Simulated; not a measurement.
# ZrCl (doublet): PBE, r2SCAN, PBE0, B3LYP, wB97M-V, B2PLYP, RPA-PBE over vertical spin and charge gaps, def2-SVP

How well do these functionals follow the top wave-function level for ZrCl (doublet) over vertical spin and charge gaps?

The runs use an electronic-structure code, Gaussian basis; def2-SVP, all electrons in the functionals, frozen cores in the correlation of double hybrids and RPA.

To be run: PBE, r2SCAN, PBE0, B3LYP, wB97M-V, B2PLYP, RPA-PBE, at charge 0, doublet; charge 0, quartet; charge 1, singlet; charge 1, triplet.

26 further runs of the same task are left out: 10 for a known fault of the program, 5 that didn't finish, 11 set aside as unsound or not needed.

**1. The system**

The geometry is a PBE0/def2-TZVP stationary point (not a proven minimum). No spin-orbit coupling is included. Elements past krypton take def2 core potentials.

2 atoms, charge 0, spin multiplicity 2.

Atoms are counted from 1 here; the program's logs count them from 0.

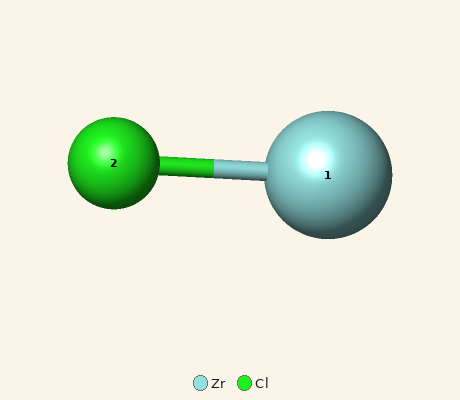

The geometry (zirconium light teal, chlorine green); atoms are numbered from 1 in the order of the file.

No dispersion term is added; wB97M-V holds VV10 nonlocal correlation. B3LYP takes the VWN-RPA correlation.

The geometry shown and the zero of energy belong to the point charge 0, doublet. The yardstick, UCCSD(T), and other wave-function levels (R restricted, U unrestricted, valence and pair active spaces) come from earlier runs.

**2. PBE, charge 0, doublet**

The input, in.yaml:

```yaml
crystal:
  periodic: [false, false, false]
  atoms:
    - {symbol: Zr, position_ang: [0.000000, 0.000000, 0.000000]}
    - {symbol: Cl, position_ang: [0.000000, 0.000000, 2.304496]}
basis:
  gaussian: {orbitals: def2-SVP}
magnetization: {spin_polarized: true, initial_magnetization: 1}
hamiltonian: {xc: {name: PBE}}
output: {orbitals: {seedname: orbitals}}
```

Command:

```console
$ dft run in.yaml --threads 1 --pin off --events-out ev --progress --plain --max-ram 2393MiB
```

Standard output, shortened:

```text
Functional definition: PBE
  name "PBE"
  cite "Perdew, Burke & Ernzerhof, Phys. Rev. Lett. 77, 3865 (1996) doi:10.1103/PhysRevLett.77.3865"
  parent pbe
[...]
473 factors; their error is unknown
[...]
mean field -13792.69415176 eV, -506.8721610531 hartree, gradient 1.1e-5 eV, S^2 1.351027; 18 other end points of the search recorded, 0 dependent functions left out
reference -13792.69419028 eV, -506.8721624688 hartree; 15, 14 occupied and 34, 35 virtual orbitals, 473 factors
Total energy: -13792.69419028 eV, -506.8721624688 hartree
```

Wall time 22 s (1 thread of Arm Neoverse V1, shared host).

From the report: ⟨S²⟩ of the determinant 1.351 (pure doublet: 0.75). The determinant is far from a pure spin state, so its energy mixes those of several spin states (harmless only where they are near-degenerate, as at dissociation).

**3. PBE, charge 0, quartet**

Edit in.yaml of step 2 so:

```diff
@@ -7,3 +7,3 @@
   gaussian: {orbitals: def2-SVP}
-magnetization: {spin_polarized: true, initial_magnetization: 1}
+magnetization: {spin_polarized: true, initial_magnetization: 3}
 hamiltonian: {xc: {name: PBE}}
```

Launched as before.

Standard output, shortened:

```text
Functional definition: PBE
  name "PBE"
  cite "Perdew, Burke & Ernzerhof, Phys. Rev. Lett. 77, 3865 (1996) doi:10.1103/PhysRevLett.77.3865"
  parent pbe
[...]
473 factors; their error is unknown
[...]
mean field -13792.76070012 eV, -506.8746066603 hartree, gradient 9.6e-6 eV, S^2 3.754902; 19 other end points of the search recorded, 0 dependent functions left out
reference -13792.76074309 eV, -506.8746082396 hartree; 16, 13 occupied and 33, 36 virtual orbitals, 473 factors
Total energy: -13792.76074309 eV, -506.8746082396 hartree
```

Run time: 19 s. Hardware: 1 thread of Arm Neoverse V1, shared host.

From the report: ⟨S²⟩ of the determinant 3.755 (pure quartet: 3.75).

From charge 0, doublet: -0.067 eV.

**4. PBE, charge 1, singlet**

Edit in.yaml of step 3 so:

```diff
@@ -7,3 +7,4 @@
   gaussian: {orbitals: def2-SVP}
-magnetization: {spin_polarized: true, initial_magnetization: 3}
+total_charge: 1
+magnetization: {spin_polarized: true, initial_magnetization: 0}
 hamiltonian: {xc: {name: PBE}}
```

The command is unchanged.

Standard output, shortened:

```text
Functional definition: PBE
  name "PBE"
  cite "Perdew, Burke & Ernzerhof, Phys. Rev. Lett. 77, 3865 (1996) doi:10.1103/PhysRevLett.77.3865"
  parent pbe
[...]
473 factors; their error is unknown
[...]
mean field -13785.99707603 eV, -506.6260480598 hartree, gradient 1.9e-5 eV, S^2 0.998959; 14 other end points of the search recorded, 0 dependent functions left out
reference -13785.99712734 eV, -506.6260499453 hartree; 14, 14 occupied and 35, 35 virtual orbitals, 473 factors
Total energy: -13785.99712734 eV, -506.6260499453 hartree
```

It took 24 s on 1 thread of Arm Neoverse V1, shared host.

From the report: ⟨S²⟩ of the determinant 0.999 (pure singlet: 0.00). The determinant is far from a pure spin state, so its energy mixes those of several spin states (harmless only where they are near-degenerate, as at dissociation).

From charge 0, doublet: +6.697 eV.

**5. PBE, charge 1, triplet**

Edit in.yaml of step 4 so:

```diff
@@ -8,3 +8,3 @@
 total_charge: 1
-magnetization: {spin_polarized: true, initial_magnetization: 0}
+magnetization: {spin_polarized: true, initial_magnetization: 2}
 hamiltonian: {xc: {name: PBE}}
```

Same command.

Standard output, shortened:

```text
Functional definition: PBE
  name "PBE"
  cite "Perdew, Burke & Ernzerhof, Phys. Rev. Lett. 77, 3865 (1996) doi:10.1103/PhysRevLett.77.3865"
  parent pbe
[...]
473 factors; their error is unknown
[...]
mean field -13786.18812460 eV, -506.6330689653 hartree, gradient 7.3e-6 eV, S^2 2.007224; 13 other end points of the search recorded, 0 dependent functions left out
reference -13786.18817687 eV, -506.6330708860 hartree; 15, 13 occupied and 34, 36 virtual orbitals, 473 factors
Total energy: -13786.18817687 eV, -506.6330708860 hartree
```

It took 17 s on 1 thread of Arm Neoverse V1, shared host.

From the report: ⟨S²⟩ of the determinant 2.007 (pure triplet: 2.00).

From charge 0, doublet: +6.506 eV.

**6. r2SCAN, charge 0, doublet**

The input, in.yaml:

```yaml
crystal:
  periodic: [false, false, false]
  atoms:
    - {symbol: Zr, position_ang: [0.000000, 0.000000, 0.000000]}
    - {symbol: Cl, position_ang: [0.000000, 0.000000, 2.304496]}
basis:
  gaussian: {orbitals: def2-SVP}
magnetization: {spin_polarized: true, initial_magnetization: 1}
hamiltonian: {xc: {name: r2SCAN}}
output: {forces: true}
```

Launched as before.

Standard output, shortened:

```text
Functional definition: r2SCAN
  name "r2SCAN"
  cite "Furness, Kaplan, Ning, Perdew & Sun, J. Phys. Chem. Lett. 11, 8208 (2020) doi:10.1021/acs.jpclett.0c02405"
  cite "Furness, Kaplan, Ning, Perdew & Sun, J. Phys. Chem. Lett. 11, 9248 (2020) doi:10.1021/acs.jpclett.0c03077"
  parent r2scan
[...]
473 factors; their error is unknown
[...]
mean field -13797.44102682 eV, -507.0466054943 hartree, gradient 1.2e-5 eV, S^2 1.523556; 12 other end points of the search recorded, 0 dependent functions left out
[...]
reference -13797.44105742 eV, -507.0466066187 hartree; 15, 14 occupied and 34, 35 virtual orbitals, 473 factors
Total energy: -13797.44105742 eV, -507.0466066187 hartree
Atom 0 at     0.000000     0.000000     0.000000 Å, force    -0.000001     0.000001    -0.239484 eV/Å
Atom 1 at     0.000000     0.000000     2.304496 Å, force     0.000001    -0.000001     0.239484 eV/Å
Dipole moment:     0.042076     0.042070    -0.619875 e Å
```

Wall time 49 s (1 thread of Arm Neoverse V1, shared host).

From the report: ⟨S²⟩ of the determinant 1.524 (pure doublet: 0.75). The determinant is far from a pure spin state, so its energy mixes those of several spin states (harmless only where they are near-degenerate, as at dissociation).

**7. r2SCAN, charge 0, quartet**

Edit in.yaml of step 6 so:

```diff
@@ -7,3 +7,3 @@
   gaussian: {orbitals: def2-SVP}
-magnetization: {spin_polarized: true, initial_magnetization: 1}
+magnetization: {spin_polarized: true, initial_magnetization: 3}
 hamiltonian: {xc: {name: r2SCAN}}
```

The command is unchanged.

Standard output, shortened:

```text
Functional definition: r2SCAN
  name "r2SCAN"
  cite "Furness, Kaplan, Ning, Perdew & Sun, J. Phys. Chem. Lett. 11, 8208 (2020) doi:10.1021/acs.jpclett.0c02405"
  cite "Furness, Kaplan, Ning, Perdew & Sun, J. Phys. Chem. Lett. 11, 9248 (2020) doi:10.1021/acs.jpclett.0c03077"
  parent r2scan
[...]
473 factors; their error is unknown
[...]
mean field -13797.62148085 eV, -507.0532370576 hartree, gradient 4.6e-6 eV, S^2 3.756560; 18 other end points of the search recorded, 0 dependent functions left out
[...]
reference -13797.62152014 eV, -507.0532385013 hartree; 16, 13 occupied and 33, 36 virtual orbitals, 473 factors
Total energy: -13797.62152014 eV, -507.0532385013 hartree
Atom 0 at     0.000000     0.000000     0.000000 Å, force     0.000000     0.000000    -0.749070 eV/Å
Atom 1 at     0.000000     0.000000     2.304496 Å, force    -0.000000    -0.000000     0.749070 eV/Å
Dipole moment:     0.000007    -0.000104    -0.769823 e Å
```

It took 38 s on 1 thread of Arm Neoverse V1, shared host.

From the report: ⟨S²⟩ of the determinant 3.757 (pure quartet: 3.75).

From charge 0, doublet: -0.180 eV.

**8. r2SCAN, charge 1, singlet**

Edit in.yaml of step 7 so:

```diff
@@ -7,3 +7,4 @@
   gaussian: {orbitals: def2-SVP}
-magnetization: {spin_polarized: true, initial_magnetization: 3}
+total_charge: 1
+magnetization: {spin_polarized: true, initial_magnetization: 0}
 hamiltonian: {xc: {name: r2SCAN}}
```

The command is unchanged.

Standard output, shortened:

```text
Functional definition: r2SCAN
  name "r2SCAN"
  cite "Furness, Kaplan, Ning, Perdew & Sun, J. Phys. Chem. Lett. 11, 8208 (2020) doi:10.1021/acs.jpclett.0c02405"
  cite "Furness, Kaplan, Ning, Perdew & Sun, J. Phys. Chem. Lett. 11, 9248 (2020) doi:10.1021/acs.jpclett.0c03077"
  parent r2scan
[...]
473 factors; their error is unknown
[...]
mean field -13790.73046369 eV, -506.7999968476 hartree, gradient 1.6e-5 eV, S^2 1.002145; 13 other end points of the search recorded, 0 dependent functions left out
[...]
reference -13790.73049116 eV, -506.7999978573 hartree; 14, 14 occupied and 35, 35 virtual orbitals, 473 factors
Total energy: -13790.73049116 eV, -506.7999978573 hartree
Atom 0 at     0.000000     0.000000     0.000000 Å, force    -0.000000    -0.000000     1.091733 eV/Å
Atom 1 at     0.000000     0.000000     2.304496 Å, force     0.000000     0.000000    -1.091733 eV/Å
Dipole moment:     0.000000    -0.000000    -1.239239 e Å
```

It took 49 s on 1 thread of Arm Neoverse V1, shared host.

From the report: ⟨S²⟩ of the determinant 1.002 (pure singlet: 0.00). The determinant is far from a pure spin state, so its energy mixes those of several spin states (harmless only where they are near-degenerate, as at dissociation).

From charge 0, doublet: +6.711 eV.

**9. r2SCAN, charge 1, triplet**

Edit in.yaml of step 8 so:

```diff
@@ -8,3 +8,3 @@
 total_charge: 1
-magnetization: {spin_polarized: true, initial_magnetization: 0}
+magnetization: {spin_polarized: true, initial_magnetization: 2}
 hamiltonian: {xc: {name: r2SCAN}}
```

The command is unchanged.

Standard output, shortened:

```text
Functional definition: r2SCAN
  name "r2SCAN"
  cite "Furness, Kaplan, Ning, Perdew & Sun, J. Phys. Chem. Lett. 11, 8208 (2020) doi:10.1021/acs.jpclett.0c02405"
  cite "Furness, Kaplan, Ning, Perdew & Sun, J. Phys. Chem. Lett. 11, 9248 (2020) doi:10.1021/acs.jpclett.0c03077"
  parent r2scan
[...]
473 factors; their error is unknown
[...]
mean field -13790.95997582 eV, -506.8084312628 hartree, gradient 4.0e-6 eV, S^2 2.009888; 16 other end points of the search recorded, 0 dependent functions left out
[...]
reference -13790.96000502 eV, -506.8084323360 hartree; 15, 13 occupied and 34, 36 virtual orbitals, 473 factors
Total energy: -13790.96000502 eV, -506.8084323360 hartree
Atom 0 at     0.000000     0.000000     0.000000 Å, force    -0.000000    -0.000000     1.042142 eV/Å
Atom 1 at     0.000000     0.000000     2.304496 Å, force     0.000000     0.000000    -1.042142 eV/Å
Dipole moment:     0.000000    -0.000000    -1.240036 e Å
```

Run time: 73 s. Hardware: 1 thread of Arm Neoverse V1, shared host.

From the report: ⟨S²⟩ of the determinant 2.010 (pure triplet: 2.00).

From charge 0, doublet: +6.481 eV.

**10. PBE0, charge 0, doublet**

The input, in.yaml:

```yaml
crystal:
  periodic: [false, false, false]
  atoms:
    - {symbol: Zr, position_ang: [0.000000, 0.000000, 0.000000]}
    - {symbol: Cl, position_ang: [0.000000, 0.000000, 2.304496]}
basis:
  gaussian: {orbitals: def2-SVP}
magnetization: {spin_polarized: true, initial_magnetization: 1}
hamiltonian: {xc: {name: PBE0}}
output: {forces: true, orbitals: {seedname: orbitals}}
```

Same command.

Standard output, shortened:

```text
Functional definition: PBE0
  name "PBE0"
  cite "Adamo & Barone, J. Chem. Phys. 110, 6158 (1999) doi:10.1063/1.478522"
  cite "Perdew, Burke & Ernzerhof, Phys. Rev. Lett. 77, 3865 (1996) doi:10.1103/PhysRevLett.77.3865"
  parent pbe
[...]
488 factors; integrals over basis functions are off by at most 1.1e-3 eV
[...]
mean field -13793.11704337 eV, -506.8877020332 hartree, gradient 1.6e-6 eV, S^2 1.390197; 10 other end points of the search recorded, 0 dependent functions left out
[...]
reference -13793.11707297 eV, -506.8877031213 hartree; 15, 14 occupied and 34, 35 virtual orbitals, 488 factors
Total energy: -13793.11707297 eV, -506.8877031213 hartree
Atom 0 at     0.000000     0.000000     0.000000 Å, force     0.000000     0.000000    -0.025206 eV/Å
Atom 1 at     0.000000     0.000000     2.304496 Å, force    -0.000000    -0.000000     0.025206 eV/Å
Dipole moment:     0.052116     0.052128    -0.594678 e Å
```

It took 14 s on 1 thread of Arm Neoverse V1, shared host.

From the report: ⟨S²⟩ of the determinant 1.390 (pure doublet: 0.75). The determinant is far from a pure spin state, so its energy mixes those of several spin states (harmless only where they are near-degenerate, as at dissociation).

**11. PBE0, charge 0, quartet**

Edit in.yaml of step 10 so:

```diff
@@ -7,3 +7,3 @@
   gaussian: {orbitals: def2-SVP}
-magnetization: {spin_polarized: true, initial_magnetization: 1}
+magnetization: {spin_polarized: true, initial_magnetization: 3}
 hamiltonian: {xc: {name: PBE0}}
```

The command is unchanged.

Standard output, shortened:

```text
Functional definition: PBE0
  name "PBE0"
  cite "Adamo & Barone, J. Chem. Phys. 110, 6158 (1999) doi:10.1063/1.478522"
  cite "Perdew, Burke & Ernzerhof, Phys. Rev. Lett. 77, 3865 (1996) doi:10.1103/PhysRevLett.77.3865"
  parent pbe
[...]
488 factors; integrals over basis functions are off by at most 1.1e-3 eV
[...]
mean field -13793.27644006 eV, -506.8935597536 hartree, gradient 1.1e-5 eV, S^2 3.754504; 9 other end points of the search recorded, 0 dependent functions left out
[...]
reference -13793.27647258 eV, -506.8935609488 hartree; 16, 13 occupied and 33, 36 virtual orbitals, 488 factors
Total energy: -13793.27647258 eV, -506.8935609488 hartree
Atom 0 at     0.000000     0.000000     0.000000 Å, force     0.000000    -0.000000    -0.635566 eV/Å
Atom 1 at     0.000000     0.000000     2.304496 Å, force    -0.000000     0.000000     0.635566 eV/Å
Dipole moment:    -0.000000    -0.000001    -0.753076 e Å
```

Run time: 10 s. Hardware: 1 thread of Arm Neoverse V1, shared host.

From the report: ⟨S²⟩ of the determinant 3.755 (pure quartet: 3.75).

From charge 0, doublet: -0.159 eV.

**12. PBE0, charge 1, singlet**

Edit in.yaml of step 11 so:

```diff
@@ -7,3 +7,4 @@
   gaussian: {orbitals: def2-SVP}
-magnetization: {spin_polarized: true, initial_magnetization: 3}
+total_charge: 1
+magnetization: {spin_polarized: true, initial_magnetization: 0}
 hamiltonian: {xc: {name: PBE0}}
```

The command is unchanged.

Standard output, shortened:

```text
Functional definition: PBE0
  name "PBE0"
  cite "Adamo & Barone, J. Chem. Phys. 110, 6158 (1999) doi:10.1063/1.478522"
  cite "Perdew, Burke & Ernzerhof, Phys. Rev. Lett. 77, 3865 (1996) doi:10.1103/PhysRevLett.77.3865"
  parent pbe
[...]
488 factors; integrals over basis functions are off by at most 1.1e-3 eV
[...]
mean field -13786.42536429 eV, -506.6417873631 hartree, gradient 4.3e-6 eV, S^2 1.001816; 12 other end points of the search recorded, 0 dependent functions left out
[...]
reference -13786.42540401 eV, -506.6417888226 hartree; 14, 14 occupied and 35, 35 virtual orbitals, 488 factors
Total energy: -13786.42540401 eV, -506.6417888226 hartree
Atom 0 at     0.000000     0.000000     0.000000 Å, force    -0.000000     0.000000     1.177610 eV/Å
Atom 1 at     0.000000     0.000000     2.304496 Å, force     0.000000    -0.000000    -1.177610 eV/Å
Dipole moment:     0.000000    -0.000000    -1.291658 e Å
```

Run time: 18 s. Hardware: 1 thread of Arm Neoverse V1, shared host.

From the report: ⟨S²⟩ of the determinant 1.002 (pure singlet: 0.00). The determinant is far from a pure spin state, so its energy mixes those of several spin states (harmless only where they are near-degenerate, as at dissociation).

From charge 0, doublet: +6.692 eV.

**13. PBE0, charge 1, triplet**

Edit in.yaml of step 12 so:

```diff
@@ -8,3 +8,3 @@
 total_charge: 1
-magnetization: {spin_polarized: true, initial_magnetization: 0}
+magnetization: {spin_polarized: true, initial_magnetization: 2}
 hamiltonian: {xc: {name: PBE0}}
```

Same command.

Standard output, shortened:

```text
Functional definition: PBE0
  name "PBE0"
  cite "Adamo & Barone, J. Chem. Phys. 110, 6158 (1999) doi:10.1063/1.478522"
  cite "Perdew, Burke & Ernzerhof, Phys. Rev. Lett. 77, 3865 (1996) doi:10.1103/PhysRevLett.77.3865"
  parent pbe
[...]
488 factors; integrals over basis functions are off by at most 1.1e-3 eV
[...]
mean field -13786.65426652 eV, -506.6501993646 hartree, gradient 4.5e-6 eV, S^2 2.006848; 5 other end points of the search recorded, 0 dependent functions left out
[...]
reference -13786.65430684 eV, -506.6502008466 hartree; 15, 13 occupied and 34, 36 virtual orbitals, 488 factors
Total energy: -13786.65430684 eV, -506.6502008466 hartree
Atom 0 at     0.000000     0.000000     0.000000 Å, force    -0.000000     0.000000     1.177436 eV/Å
Atom 1 at     0.000000     0.000000     2.304496 Å, force     0.000000    -0.000000    -1.177436 eV/Å
Dipole moment:     0.000000    -0.000000    -1.284855 e Å
```

Wall time 11 s (1 thread of Arm Neoverse V1, shared host).

From the report: ⟨S²⟩ of the determinant 2.007 (pure triplet: 2.00).

From charge 0, doublet: +6.463 eV.

(Continued in part 2 of 3.)
